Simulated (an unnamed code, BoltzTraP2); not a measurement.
# Carriers in CaAlSiH

Aim: where do the bands of CaAlSiH have their extrema, how heavy are electrons and holes, and what Seebeck coefficient follows?

Method: DFT LDA, scalar-relativistic, plane waves, PAW, in the unnamed code.

**1. The structure**

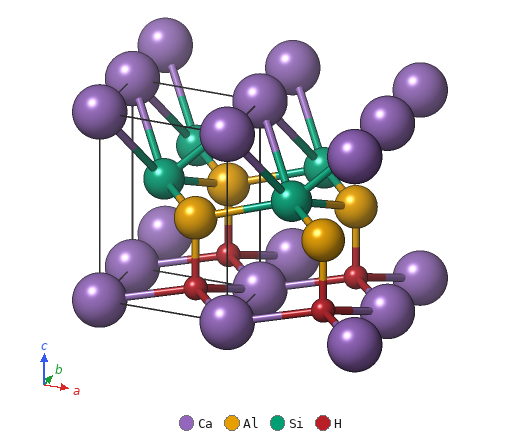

Start, viewed slightly off an axis; calcium purple, aluminium orange, silicon teal, hydrogen red. 2×2×1 cells are drawn. Bonds to atoms that aren't drawn are left out. Some periodic images of atoms are drawn too.

**2. A first look on a coarse mesh**

A cheap first run: it tells metal from semiconductor and sets the mesh and the occupations of what follows.

The input, input.yaml:

```yaml
crystal:
  lattice:
    - [4.14328, 0.0, 0.0]
    - [-2.07164, 3.588186, 0.0]
    - [0.0, 0.0, 4.698226]
  atoms:
    - { symbol: Ca, position: [0.0, 0.0, 0.999921] }
    - { symbol: Al, position: [0.666667, 0.333333, 0.457112] }
    - { symbol: Si, position: [0.333333, 0.666667, 0.565892] }
    - { symbol: H, position: [0.666667, 0.333333, 0.083775] }
kpoints:
  mp_grid: { grid: [6, 6, 4] }
hamiltonian:
  xc: lda
scf:
  occupations: { method: gaussian, width: 0.1 }
output:
  forces: true
  stress: true
  eigenvalues: true
```

Command:

```bash
$ dft run input.yaml --threads 2 --pin off --max-ram 5120MiB --backend cpu --events-out ev --progress --plain --runs-dir out
```

Numbers of over 12 decimals in the logs are rounded to 6 here.

The program printed:

```text
Warning: the atoms were moved onto the symmetric positions of the space group found under crystal.symmetry.tolerance 1.0e-5 (fractional; no operation is sought that the atoms, as they stand in a round, miss by more than twice it, and no atom is moved by as much as it), and the run uses the moved positions. Before a round's move an operation carried an atom to 5.18e-6 Å from where it should land, the largest such dist [...]
Engine: dft, aarch64-unknown-linux-gnu
Pseudopotentials: kind: paw
Pseudopotential: Ca, paw, valence charge 10, recommended cutoff 420 eV (normal), Ca.paw
Pseudopotential: Al, paw, valence charge 3, recommended cutoff 420 eV (normal), Al.paw
Pseudopotential: Si, paw, valence charge 4, recommended cutoff 420 eV (normal), Si.paw
Pseudopotential: H, paw, valence charge 1, recommended cutoff 420 eV (normal), H.paw
Functional definition: SPW92
  exchange = slater_x
  correlation = pw_c
Crystal: 4 atoms, lattice volume = 69.848 Å³
Basis set: ecut = 420 eV, 1347 PW (Γ)
Bands: 13, of which v1, the nominal top of the filled ones, is band 9 counted from 1 (8 counted from 0)
Symmetry: 6 space group operations
Space group: P3m1 (ITA 156), of the structure as read, at distance tolerance 4.1e-5 Å
k-points: 24 of 144 (time reversal used)
Non-local potential: Ca, projectors of the file, l = 0: 3, l = 1: 2, l = 2: 2
Non-local potential: Al, projectors of the file, l = 0: 2, l = 1: 2, l = 2: 1
Non-local potential: Si, projectors of the file, l = 0: 2, l = 1: 2, l = 2: 2
Non-local potential: H, projectors of the file, l = 0: 2, l = 1: 1
PAW form: soft (Blöchl's): semilocal exchange-correlation on the pseudo side does not see the compensation charge
PAW frozen core: Ca, regenerated for the run's functional, and the local potential with it (the file was generated under x = pbe(κ = 0.804, μ = 0.219515), c = pbe(β = 0.066725))
PAW frozen core: Al, regenerated for the run's functional, and the local potential with it (the file was generated under x = pbe(κ = 0.804, μ = 0.219515), c = pbe(β = 0.066725))
PAW frozen core: Si, regenerated for the run's functional, and the local potential with it (the file was generated under x = pbe(κ = 0.804, μ = 0.219515), c = pbe(β = 0.066725))
PAW one-centre angular grid: Ca, 110 points (default); XC on 64 Gauss nodes
PAW one-centre angular grid: Al, 110 points (default); XC on 64 Gauss nodes
PAW one-centre angular grid: Si, 110 points (default); XC on 64 Gauss nodes
PAW one-centre angular grid: H, 110 points (default); XC on 64 Gauss nodes
Initial density: superposition of atomic densities (neutral atoms: chi_scale 0, normalization atom), corrected by the library's trained network
Initial wavefunctions: pseudopotential atomic-orbital guess
Functional: x = slater, c = lda
SCF iter   1: F=—  HF=-2911.514638 eV  |F-HF|=—  |Δ(HF+E_count)|=         —  Δρ=6.71e-3  dr2=2.49e-2  ethr=1.77e-3  ⟨swp⟩=7.0  Hψ=2233  notcnv=0
preconditioner: auto → none  [insulator: Δε(μ)=0.192 eV  Ē_g=6.655 eV  σ=0.100 eV  W_gap=0.80  n_scr=8 (ndim 8)  ℏωp=14.1 eV  f_vac=0.000  D(μ)=0.11/eV (n_scr^D=0)  ε∞_Penn≈5.5]
SCF iter   2: F=—  HF=-2911.507540 eV  |F-HF|=—  |Δ(HF+E_count)|=   7.10e-3  Δρ=2.54e-3  dr2=3.10e-3  ethr=1.38e-4  ⟨swp⟩=1.9  Hψ=564  notcnv=0
SCF iter   3: F=—  HF=-2911.506976 eV  |F-HF|=—  |Δ(HF+E_count)|=   5.65e-4  Δρ=4.96e-4  dr2=2.10e-4  ethr=1.72e-5  ⟨swp⟩=2.1  Hψ=402  notcnv=0
SCF iter   4: F=—  HF=-2911.506927 eV  |F-HF|=—  |Δ(HF+E_count)|=   4.83e-5  Δρ=1.84e-4  dr2=3.60e-5  ethr=1.17e-6  ⟨swp⟩=2.2  Hψ=457  notcnv=0
SCF iter   5: F=—  HF=-2911.506919 eV  |F-HF|=—  |Δ(HF+E_count)|=   7.97e-6  Δρ=3.46e-5  dr2=6.73e-7  ethr=2.00e-7  ⟨swp⟩=2.2  Hψ=417  notcnv=0
SCF iter   6: F=-2911.506919 eV  HF=-2911.506919 eV  |F-HF|=4.45e-9  |Δ(HF+E_count)|=   6.32e-8  Δρ=7.01e-6  dr2=2.38e-8  ethr=5.56e-10  ⟨swp⟩=5.5  Hψ=1602  notcnv=0
SCF 1 converged in 6 iterations: F = -2911.506919 eV  dr2 = 2.38e-8
  greatest PAW one-centre occupation: 0.996 electrons in one spin orbital (limit 2), on the Ca atom at site 0 (counted from 0), in its partial waves of l = 0
SCF converged after 6 iterations
Free energy (F): -2911.506919 eV
Harris-Foulkes:  -2911.506919 eV  (|F-HF|=4.45e-9)
Internal energy: -2911.506663 eV  (E = F + TS)
E sigma→0 (E₀):  -2911.506791 eV
Entropy (-TS):   -0.000256 eV (-0.064 meV/atom)
Fermi energy:    6.809556 eV
--- Per-component energies (eV) ---
  E_band       = -136.829995
  E_kinetic    = 353.424544
  E_local      = -833.695866  (includes V_loc(G=0)·N_el)
  E_nonlocal   = 106.365303
  E_hartree    = 284.156162
  E_xc         = -238.065704
  E_vxc        = -257.785470  (∫ρ·V_xc dr)
  E_paw        = -1746.224779  (= ΣΔE_a)
  E_vpaw       = -73.449059  (= ΣTr[D̂ρ^β])
  E_aug_tail   = -0.001143  (compensation charges beyond the density's cutoff)
  E_ewald      = -837.888393
  E_core_change = 0.423213  (= ΣΔE_core)
  E_smearing   = -0.000256  (= −TS)
  E_closure    = -0.000000  (closes the sum)
  Σ components = -2911.506919   (vs F -2911.506919, Δ=0.00e0)
--- Forces (eV/Å), atoms counted from 1 ---
  atom   1  Ca     0.00000000     0.00000000    -0.01150931
  atom   2  Al     0.00000000     0.00000000     0.04493889
  atom   3  Si    -0.00000000    -0.00000000     0.01090038
  atom   4  H     -0.00000000    -0.00000000    -0.04437294
  max |Σ_I F_I| component: 4.30e-5 eV/Å
--- Stress (GPa, compression-positive) ---
       -3.784024      -0.000000       0.000000
       -0.000000      -3.784024       0.000000
        0.000000       0.000000      -3.428887
  P = ⅓ Tr σ = -3.6656 GPa (-36.656 kbar)
--- Band table (eV; the first three rows and the last of 24) ---
  k-point 0: bands = [... 5 lower, 2.1260, 4.7441, 5.7361, 5.7361, 8.1032, 9.2061, 9.2062, 9.9529]
  k-point 1: bands = [... 5 lower, 1.0325, 5.7913, 5.9404, 5.9404, 8.3718, 8.3718, 8.5031, 9.5058]
  k-point 2: bands = [... 5 lower, 0.1357, 6.2063, 6.2063, 6.6979, 7.9988, 7.9988, 8.7794, 8.7794]
  k-point 23: bands = [... 5 lower, 0.4251, 2.1631, 3.1516, 4.7897, 7.9306, 10.0771, 10.5024, 10.6436]
```

Elapsed: 1.1 s, on 2 threads of Arm Neoverse V2, shared host; peak memory 0.31 GiB; 2 s of CPU time.

A gap read on the k-mesh alone can miss the band edges.

This step gave:

| Property | Result |
| --- | --- |
| free energy | -2911.5069 eV |
| energy at zero smearing | -2911.5068 eV |
| pressure | -3.666 GPa |
| energy per atom | -727.8767 eV |
| volume per atom | 17.46 Å³ |
| VBM k | 0, 0, -0.5 |
| CBM k | 0, -0.5, 0 |
| gap on the ground-state mesh | 0.2608 eV |
| direct gap on the ground-state mesh | 1.204 eV |

The cell starts stretched (-3.7 GPa), and the mesh shows a gap of 0.26 eV.

**3. Relaxing the structure**

Band edges move by tens of meV for each per cent of volume, so cell and ions are relaxed before anything is read from the bands.

input.yaml, the sections that differ from step 2:

```yaml
kpoints:
  mp_grid: { grid: [12, 12, 8] }
scf:
  occupations: { method: gaussian, width: 0.01 }
output:
  forces: true
  stress: true
  eigenvalues: true
  write_density: true
  write_potential: true
  elf: true
  volumetric_format: npy
relax:
  adjacent_minimum: "off"
  f_tol: 0.005
  max_steps: 80
  cell: { stress_tol: 0.05 }
# crystal, hamiltonian: as in step 2
```

The program printed:

```text
[...]
Crystal: 4 atoms, lattice volume = 69.848 Å³
Basis set: ecut = 420 eV, 1347 PW (Γ)
Bands: 13, of which v1, the nominal top of the filled ones, is band 9 counted from 1 (8 counted from 0)
Symmetry: 6 space group operations
[...]
k-points: 131 of 1152 (time reversal used)
[...]
SCF iter   1: F=—  HF=-2911.522408 eV  |F-HF|=—  |Δ(HF+E_count)|=         —  Δρ=6.75e-3  dr2=2.54e-2  ethr=1.77e-3  ⟨swp⟩=7.6  Hψ=12831  notcnv=0
[...]
SCF iter   6: F=-2911.514579 eV  HF=-2911.514579 eV  |F-HF|=2.90e-8  |Δ(HF+E_count)|=   2.55e-7  Δρ=8.46e-6  dr2=6.08e-8  ethr=5.56e-10  ⟨swp⟩=6.5  Hψ=10477  notcnv=0
SCF 1 converged in 6 iterations: F = -2911.514579 eV  dr2 = 6.08e-8
[...]
relax step   1: F+E_penalty+E_count = -2911.51457933 eV  Δ(F+E_penalty+E_count) = +0.000e0 eV  max|allowed force component| = 4.123e-2 eV/Å  Δτ_max = 0.0000 Å  P = -3.655 GPa  Ω = 69.848 Å³  (6 SCF iters, dr2 threshold 1.00e-7 eV, accepted)
Crystal: 4 atoms, lattice volume = 63.967 Å³
Basis set: ecut = 420 eV, 1263 PW (Γ)
[...]
iter 1 solved again at ethr=1.57e-4 eV; its pass at ethr=3.10e-3 eV (dr2=2.82e-2 eV) is discarded
[...]
SCF iter   6: F=-2911.560608 eV  HF=-2911.560608 eV  |F-HF|=5.98e-8  |Δ(HF+E_count)|=   5.44e-9  Δρ=1.15e-5  dr2=8.82e-8  ethr=2.22e-9  ⟨swp⟩=9.1  Hψ=12368  notcnv=0
SCF 2 converged in 6 iterations: F = -2911.560608 eV  dr2 = 8.82e-8
relax step   2: F+E_penalty+E_count = -2911.56060808 eV  Δ(F+E_penalty+E_count) = -4.603e-2 eV  max|allowed force component| = 2.867e-1 eV/Å  Δτ_max = 0.0738 Å  P = +0.982 GPa  Ω = 63.967 Å³  energy of the carried Pulay correction = +1.967e-3 eV  (6 SCF iters, dr2 threshold 4.00e-7 eV, accepted)
Crystal: 4 atoms, lattice volume = 64.958 Å³
Basis set: ecut = 420 eV, 1275 PW (Γ)
[...]
SCF iter   6: F=-2911.571799 eV  HF=-2911.571799 eV  |F-HF|=2.49e-9  |Δ(HF+E_count)|=   1.89e-8  Δρ=9.94e-6  dr2=3.46e-8  ethr=2.22e-9  ⟨swp⟩=9.0  Hψ=12130  notcnv=0
SCF 3 converged in 6 iterations: F = -2911.571799 eV  dr2 = 3.46e-8
relax step   3: F+E_penalty+E_count = -2911.57179901 eV  Δ(F+E_penalty+E_count) = -1.119e-2 eV  max|allowed force component| = 2.147e-1 eV/Å  Δτ_max = 0.0669 Å  P = -0.143 GPa  Ω = 64.958 Å³  energy of the carried Pulay correction = +1.623e-3 eV  (6 SCF iters, dr2 threshold 4.00e-7 eV, accepted)
[...]
relax step   4: F+E_penalty+E_count = -2911.57621689 eV  Δ(F+E_penalty+E_count) = -4.418e-3 eV  max|allowed force component| = 8.400e-2 eV/Å  Δτ_max = 0.0423 Å  P = -0.260 GPa  Ω = 64.899 Å³  energy of the carried Pulay correction = +1.644e-3 eV  (5 SCF iters, dr2 threshold 4.00e-7 eV, accepted)
[...]
relax step   5: F+E_penalty+E_count = -2911.57761521 eV  Δ(F+E_penalty+E_count) = -1.398e-3 eV  max|allowed force component| = 3.168e-2 eV/Å  Δτ_max = 0.0116 Å  P = -0.012 GPa  Ω = 64.666 Å³  energy of the carried Pulay correction = +1.724e-3 eV  (4 SCF iters, dr2 threshold 4.00e-7 eV, accepted)
[...]
relax step   6: F+E_penalty+E_count = -2911.57768736 eV  Δ(F+E_penalty+E_count) = -7.215e-5 eV  max|allowed force component| = 2.516e-2 eV/Å  Δτ_max = 0.0061 Å  P = -0.046 GPa  Ω = 64.647 Å³  energy of the carried Pulay correction = +1.731e-3 eV  (4 SCF iters, dr2 threshold 6.27e-8 eV, accepted)
[...]
relax step   7: F+E_penalty+E_count = -2911.57775729 eV  Δ(F+E_penalty+E_count) = -6.994e-5 eV  max|allowed force component| = 5.020e-4 eV/Å  Δτ_max = 0.0027 Å  P = +0.003 GPa  Ω = 64.607 Å³  energy of the carried Pulay correction = +1.744e-3 eV  (4 SCF iters, dr2 threshold 3.99e-8 eV, accepted)
[...]
SCF iter   1: F=—  HF=-2911.576563 eV  |F-HF|=—  |Δ(HF+E_count)|=         —  Δρ=9.67e-5  dr2=5.97e-7  ethr=1.19e-6  ⟨swp⟩=2.3  Hψ=16775  notcnv=0
eigensolver tolerance schedule: the retry pair's looser diagonalisation over-reported the residual by 356.47 of it (diagonalisation noise at 0.16 of the residual, at the tolerance the schedule requests for it); recorded, not acted on — ethr = c·dr2/N_el stays at c = 1.0e-1
[...]
SCF iter   2: F=—  HF=-2911.576564 eV  |F-HF|=—  |Δ(HF+E_count)|=   5.86e-7  Δρ=4.80e-5  dr2=1.36e-7  ethr=3.32e-9  ⟨swp⟩=2.0  Hψ=2379  notcnv=0
[...]
SCF iter   5: F=-2911.576564 eV  HF=-2911.576564 eV  |F-HF|=3.64e-12  |Δ(HF+E_count)|=  1.64e-11  Δρ=1.89e-7  dr2=1.16e-11  ethr=1.00e-12  ⟨swp⟩=6.0  Hψ=7293  notcnv=0
SCF 8 converged in 5 iterations: F = -2911.576564 eV  dr2 = 1.16e-11
relax step   8: F+E_penalty+E_count = -2911.57656412 eV  Δ(F+E_penalty+E_count) = +1.193e-3 eV  max|allowed force component| = 5.081e-4 eV/Å  Δτ_max = 0.0000 Å  P = -0.023 GPa  Ω = 64.607 Å³  stress off target by 3.75e-2 GPa  SCF on the basis re-selected at this cell (its energy is not comparable with the rows above)  (5 SCF iters)
basis re-selected at this cell: Δ(F+E_penalty+E_count) = +1.193e-3 eV, ΔP = -0.026 GPa vs the last step (what re-selecting the basis moved, of the pressure what is left beyond the Pulay correction that the steps carried, after the strain that the cell walked since its last selection, with what the two solves' SCF thresholds leave and, on support functions, any second-order correction that the steps lacked; it is no measure of the basis error at this ecutwfc). The dense FFT grid was sized anew with the basis: this SCF ran on 30×30×30 points, the steps before it on 30×30×32, so part of this shift can come from that change (see relax.cell in the input reference). [rest of the remark cut]
SCF converged after 5 iterations
Free energy (F): -2911.576564 eV
[...]
Internal energy: -2911.576564 eV  (E = F + TS)
E sigma→0 (E₀):  -2911.576564 eV
Fermi energy:    7.667270 eV
[...]
--- Forces (eV/Å), atoms counted from 1 ---
  atom   1  Ca     0.00000000     0.00000000     0.00012193
  atom   2  Al     0.00000000    -0.00000000    -0.00050497
  atom   3  Si    -0.00000000     0.00000000     0.00044668
  atom   4  H     -0.00000000     0.00000000    -0.00005132
  max |Σ_I F_I| component: 1.23e-5 eV/Å
--- Stress (GPa, compression-positive) ---
       -0.015817       0.000000      -0.000000
        0.000000      -0.015817      -0.000000
       -0.000000      -0.000000      -0.037538
  P = ⅓ Tr σ = -0.0231 GPa (-0.231 kbar)
--- Band table (eV; the first three rows and the last of 131) ---
  k-point 0: bands = [... 5 lower, 3.0073, 5.5862, 6.2506, 6.2506, 8.7820, 9.8801, 9.8801, 10.8681]
  k-point 1: bands = [... 5 lower, 2.5676, 5.9733, 6.3170, 6.3170, 8.9381, 9.4782, 9.4782, 11.0115]
  k-point 2: bands = [... 5 lower, 1.7305, 6.4971, 6.4971, 6.6810, 8.9791, 8.9791, 9.3519, 10.3688]
  k-point 130: bands = [... 5 lower, 1.1181, 2.5896, 3.7405, 5.3894, 8.8436, 11.1045, 11.5220, 11.7047]
--- Relaxed structure (7 steps of the walk, 7 accepted, 1 SCFs on fresh bases) ---
  F+E_penalty+E_count = -2911.57656412 eV   max|allowed force component| = 5.081e-4 eV/Å   (the final SCF, on the basis selected at the relaxed cell)
  cell:  # Å, volume = 64.6072 Å³
    - [4.089665, -3.968309130309517e-18, -1.9490954898354728e-17]
    - [-2.044833, 3.541754, 9.745477449177364e-18]
    - [-2.2101549421397134e-17, 0, 4.460413]
  atoms:
    - { symbol: Ca, position: [6.535743659467519e-17, -2.775557561562891e-17, 1.007004] }
    - { symbol: Al, position: [0.666667, 0.333333, 0.464075] }
    - { symbol: Si, position: [0.333333, 0.666667, 0.565911] }
    - { symbol: H, position: [0.666667, 0.333333, 0.069711] }
```

It took 46 s on 2 threads; peak memory 0.47 GiB.

Step by step:

```tsv
step	energy less that of the first step (eV)	largest force component (eV/Å)	pressure (GPa)	volume (Å³)
1	0.0000	0.0412	-3.66	69.85
2	-0.0460	0.2867	0.98	63.97
3	-0.0572	0.2147	-0.14	64.96
4	-0.0616	0.0840	-0.26	64.90
5	-0.0630	0.0317	-0.01	64.67
6	-0.0631	0.0252	-0.05	64.65
7	-0.0632	0.0005	0.00	64.61
8*	-0.0620	0.0005	-0.02	64.61
```

Relaxation steps marked * repeat the geometry before them on a plane-wave basis chosen anew for their cell, so energy and pressure can jump there.

The run keeps the 6 symmetry operations that it works with, so distortions that break them were not tested.

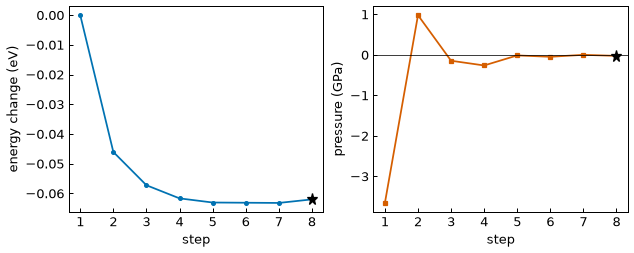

Energy and pressure along the relaxation. Stars mark steps on a basis chosen anew.

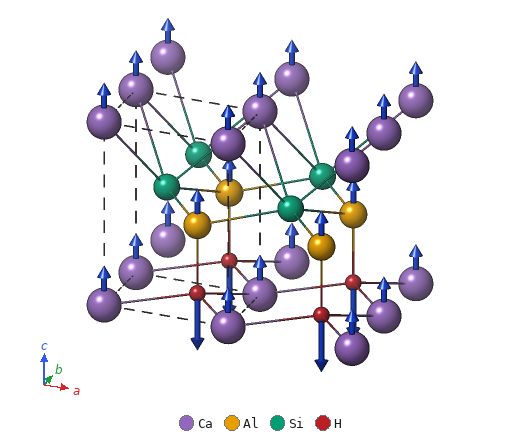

Displacements in the relaxation, exaggerated, measured against the changing cell; the longest in the cell stands for 0.06 Å. Bonds to atoms that aren't drawn are left out. 2×2×1 cells are drawn. Some periodic images of atoms are drawn too.

```tsv
conventional cell, symmetrised	before	after	change
a (Å)	4.143	4.090	-1.3 %
b (Å)	4.143	4.090	-1.3 %
c (Å)	4.698	4.460	-5.1 %
volume (Å³/atom)	17.46	16.15	-7.5 %
```

The atoms that moved most (Å, as changes of fractional coordinates times the final cell):

```tsv
atom	dx	dy	dz	length
H4	0.000	0.000	-0.063	0.063
Ca1	0.000	0.000	0.032	0.032
Al2	0.000	0.000	0.031	0.031
```

Final coordinates:

```xyz
4
Lattice="4.0897 0.0000 0.0000 -2.0448 3.5418 0.0000 0.0000 0.0000 4.4604" Properties=species:S:1:pos:R:3 pbc="T T T"
Ca    0.0000    0.0000    4.4917
Al    2.0448    1.1806    2.0700
Si    0.0000    2.3612    2.5242
H     2.0448    1.1806    0.3109
```

Numbers from this step:

```yaml
free_energy: -2911.5766 eV
pressure: -0.02306 GPa
energy_per_atom: -727.8941 eV
volume_per_atom: 16.15 Å³
cbm_k: 0, 0.4167, 0.25
gap_on_the_ground_state_mesh: 0.1284 eV
direct_gap_on_the_ground_state_mesh: 0.9818 eV
```

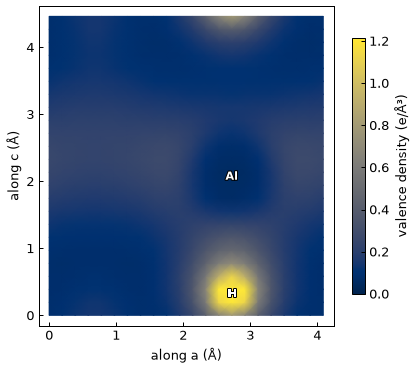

Valence density in the ac plane at fractional y = 0.333, with atoms of Al and H within 0.2 Å of it. It is the smooth field of the valence electrons, not physical close to the nuclei.

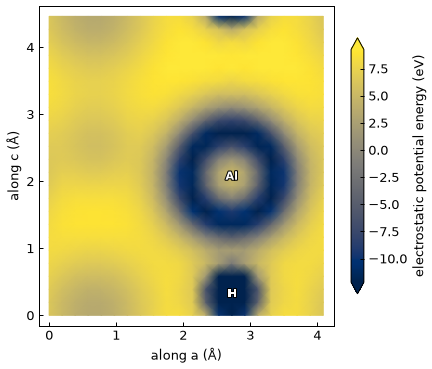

Electrostatic potential energy in the ac plane at fractional y = 0.333, with atoms of Al and H within 0.2 Å of it. With pseudopotentials it is smooth inside the atoms' cores, unlike the true potential.

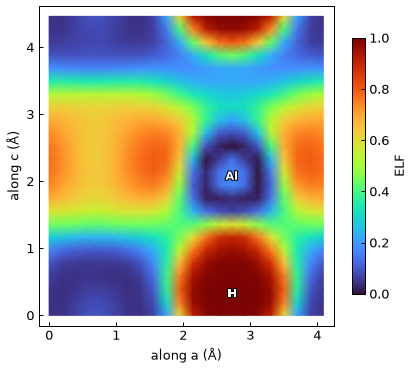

ELF in the ac plane at fractional y = 0.333, with atoms of Al and H within 0.2 Å of it. It is the smooth field of the valence electrons, not physical close to the nuclei.

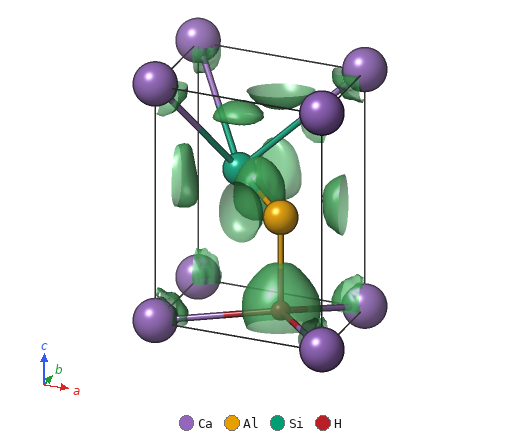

Surface of ELF = 0.85. Bonds to atoms that aren't drawn are left out.

The relaxation ends with a largest force component of 5.1e-4 eV/Å and a pressure of -0.02 GPa.

**4. Tight relaxation**

The runs that follow take small differences, which need a base closer to rest than an ordinary relaxation gives.

The input, input.yaml:

```yaml
crystal:
  lattice:
    - [4.0896651264, 0.0, 0.0]
    - [-2.0448325632, 3.5417538925, 0.0]
    - [0.0, 0.0, 4.4604125681]
  atoms:
    - { symbol: Ca, position: [0.0, 0.0, 1.007003658] }
    - { symbol: Al, position: [0.6666666667, 0.3333333333, 0.464074673] }
    - { symbol: Si, position: [0.3333333333, 0.6666666667, 0.565910763] }
    - { symbol: H, position: [0.6666666667, 0.3333333333, 0.069710906] }
kpoints:
  mp_grid: { grid: [12, 12, 8] }
hamiltonian:
  xc: lda
scf:
  occupations: { method: gaussian, width: 0.01 }
output:
  forces: true
  stress: true
  eigenvalues: true
relax:
  adjacent_minimum: "off"
  f_tol: 0.001
  max_steps: 60
  cell: { stress_tol: 0.01 }
```

The program printed:

```text
[...]
Crystal: 4 atoms, lattice volume = 64.607 Å³
Basis set: ecut = 420 eV, 1263 PW (Γ)
Bands: 13, of which v1, the nominal top of the filled ones, is band 9 counted from 1 (8 counted from 0)
Symmetry: 6 space group operations
[...]
k-points: 131 of 1152 (time reversal used)
[...]
cell:  # Å, volume = 64.5702 Å³
    - [4.089722, 0, -3.0747498057619785e-19]
    - [-2.044861, 3.541803, 0]
    - [-3.3534903845117036e-19, 0, 4.457735]
  atoms:
    - { symbol: Ca, position: [-3.237185110095778e-17, -1.8500958851871413e-17, 1.007063] }
    - { symbol: Al, position: [0.666667, 0.333333, 0.464156] }
    - { symbol: Si, position: [0.333333, 0.666667, 0.565909] }
    - { symbol: H, position: [0.666667, 0.333333, 0.069572] }
[key lines of the parts left out:]
SCF converged after 5 iterations
Free energy (F): -2911.576568 eV
Fermi energy:    7.673621 eV
P = ⅓ Tr σ = -0.0015 GPa (-0.015 kbar)
```

Run time: 24 s. Hardware: 2 threads; peak memory 0.44 GiB.

Little changed from the start: no atom moved by 0.005 Å and no cell edge by 0.1 %.

Numbers from this step:

| Item | Value |
| --- | --- |
| pressure | -0.001457 GPa |
| volume per atom | 16.14 Å³ |
| gap on the ground-state mesh | 0.1262 eV |
| direct gap on the ground-state mesh | 0.9775 eV |

For the gap on the ground-state mesh, step 3 gave 0.128 eV; this run, with other force threshold, gives 0.126 eV.

(Continued in part 2 of 3.)

[Launcher and loader lines and one remark on files are left out of these logs.]

[Logs are printed without paths, hosts, clocks, repeated set-up lines and the standing remarks that a program may print on its own settings, such as how far it seeks lower states.]

[Hosts, paths, dates, database ids (printed as entryN), source tags and the programs' standing remarks are cut or masked in the printed files.]
